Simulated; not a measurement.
## Energy of Y along a strain of the cell

System: Y (P6₃/mmc, 2 atoms in the cell).
Method: DFT PBE, scalar-relativistic, plane waves, PAW, no spin polarisation.

The 5 runs differ only in the geometry, by a strain of the cell at fixed fractional positions. Against run 3, the strain is εzz = η. The structure derives from an entry of the Crystallography Open Database.

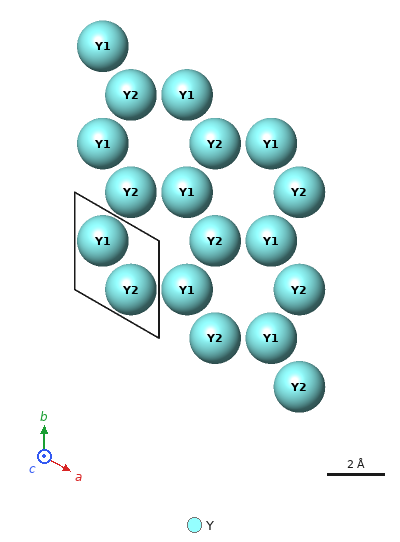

Figure 1. The structure of run 3 (spheres-only view of the cell of the calculation, repeated 3 × 3 × 1, along the c axis; atoms are numbered from 1 in the order of the input).

## Input of run 3
```yaml
crystal:
  lattice:
    - [3.4689242752, 0.0, 0.0]
    - [-1.7344621376, 3.0041765462, 0.0]
    - [0.0, 0.0, 5.7474]
  atoms:
    - { symbol: "Y", position: [0.3333333333, 0.6666666667, 0.25] }
    - { symbol: "Y", position: [0.6666666667, 0.3333333333, 0.75] }
basis:
  ecutwfc: 420
kpoints:
  mp_grid: { grid: [15, 15, 8] }
hamiltonian:
  xc: pbe
scf:
  occupations: { method: gaussian, width: 0.15 }
output:
  forces: true
  stress: true
  eigenvalues: true
```

Run 4 differs from it as follows:
```diff
-    - [0.0, 0.0, 5.7474]
+    - [0.0, 0.0, 5.891085]
```

## Results, with one run withheld

```csv
run,strain parameter η (%),"free energy per atom, from the lowest run given (meV)",pressure (GPa)
1,−5.0000,39.80,7.19
2,−2.5000,13.97,5.61
3,0.0000,0.00,4.20
4,2.5000,?,?
5,5.0000,2.02,1.88
```

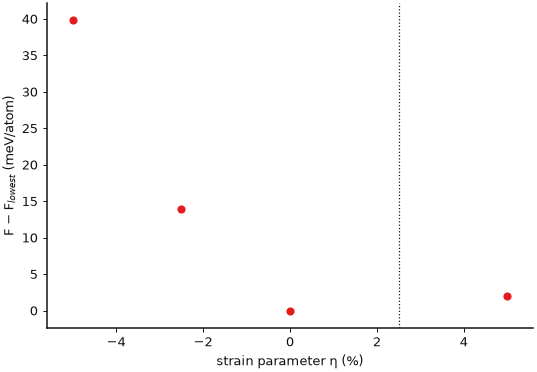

Figure 2. Free energy per atom of the runs given; the dotted line marks run 4.

Fit the runs given and predict run 4.

A quadratic polynomial in the coordinate, fitted to the 4 runs given, misses them by at most 0.41 meV per atom. With x = η + 0.6250, it reads F = 2.3726 − 4.8158 x + 0.84662 x² (meV per atom). At run 4 it gives −4.41 meV per atom, and the run itself gives −3.51. The fit has its minimum at η = 2.2191 %. So low a polynomial doesn't follow these energies more closely.

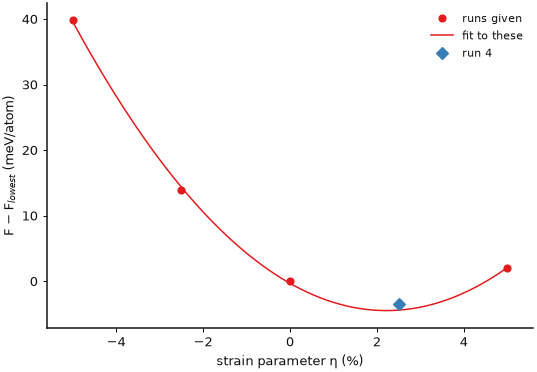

Figure 3. The fit and the withheld run.

## Output, shortened to warnings, some set-up lines, iterations and results (run 4)
```
Basis set: ecut = 420 eV, 1189 PW (Γ), exchange–correlation on 48×48×80 points (8 copies of the dense FFT grid, shifted against one another)
Symmetry: 24 space group operations
k-points: 135 of 1800
Initial density: superposition of atomic densities (neutral atoms: chi_scale 0, normalization atom), corrected by the library's trained network
[...]
SCF iter   1: F=—  HF=-7697.262553 eV  |F-HF|=—  |Δ(HF+E_count)|=         —  Δρ=1.46e-3  dr2=8.77e-4  ethr=1.77e-3  ⟨swp⟩=4.5  Hψ=8778  notcnv=0
SCF iter   2: F=—  HF=-7697.262791 eV  |F-HF|=—  |Δ(HF+E_count)|=   2.38e-4  Δρ=9.56e-4  dr2=3.92e-4  ethr=3.99e-6  ⟨swp⟩=2.6  Hψ=4954  notcnv=0
SCF iter   3: F=—  HF=-7697.263052 eV  |F-HF|=—  |Δ(HF+E_count)|=   2.62e-4  Δρ=2.40e-4  dr2=3.58e-5  ethr=1.78e-6  ⟨swp⟩=2.6  Hψ=3196  notcnv=0
SCF iter   4: F=—  HF=-7697.263041 eV  |F-HF|=—  |Δ(HF+E_count)|=   1.09e-5  Δρ=1.46e-4  dr2=1.03e-5  ethr=1.63e-7  ⟨swp⟩=1.4  Hψ=2449  notcnv=0
SCF iter   5: F=-7697.263039 eV  HF=-7697.263039 eV  |F-HF|=4.78e-8  |Δ(HF+E_count)|=   2.32e-6  Δρ=1.43e-5  dr2=7.08e-8  ethr=4.70e-8  ⟨swp⟩=2.1  Hψ=3263  notcnv=0
SCF iter   6: F=-7697.263039 eV  HF=-7697.263039 eV  |F-HF|=6.88e-9  |Δ(HF+E_count)|=   5.17e-8  Δρ=5.22e-6  dr2=1.18e-8  ethr=3.22e-10  ⟨swp⟩=2.2  Hψ=6645  notcnv=0
SCF 1 converged in 6 iterations: F = -7697.263039 eV  dr2 = 1.18e-8
SCF converged after 6 iterations
Free energy (F): -7697.263039 eV
Harris-Foulkes:  -7697.263039 eV  (|F-HF|=6.88e-9)
Internal energy: -7697.216190 eV  (E = F + TS)
E sigma→0 (E₀):  -7697.239614 eV
Entropy (-TS):   -0.046849 eV (-23.425 meV/atom)
Fermi energy:    10.148023 eV
--- Per-component energies (eV) ---
  E_band       = -223.657048
  E_kinetic    = 611.701075
  E_local      = -1179.218006  (includes V_loc(G=0)·N_el)
  E_nonlocal   = 100.700414
  E_hartree    = 374.148490
  E_xc         = -346.811113
  E_vxc        = -398.359415  (∫ρ·V_xc dr)
  E_paw        = -5650.891282  (= ΣΔE_a)
  E_vpaw       = -106.774709  (= ΣTr[D̂ρ^β])
  E_aug_tail   = 0.000006  (compensation charges beyond the density's cutoff)
  E_ewald      = -1606.845775
  E_smearing   = -0.046849  (= −TS)
  E_closure    = 0.000000  (closes the sum)
  Σ components = -7697.263039   (vs F -7697.263039, Δ=0.00e0)
--- Forces (eV/Å), atoms counted from 1 ---
  atom   1  Y     -0.00000000    -0.00000000     0.00000000
  atom   2  Y      0.00000000     0.00000000     0.00000000
  max |Σ_I F_I| component: 0.00e0 eV/Å
--- Stress (GPa, compression-positive) ---
        4.577442       0.000000       0.000000
        0.000000       4.577442       0.000000
        0.000000       0.000000      -0.263412
  P = ⅓ Tr σ = 2.9638 GPa (29.638 kbar)
```

Cost: 5 timed runs behind this (PBE single point; inputs of 2 atoms) took 4.1 to 4.5 s of wall time each (median 4.2 s), on one thread (processor not recorded). The program was a development build.
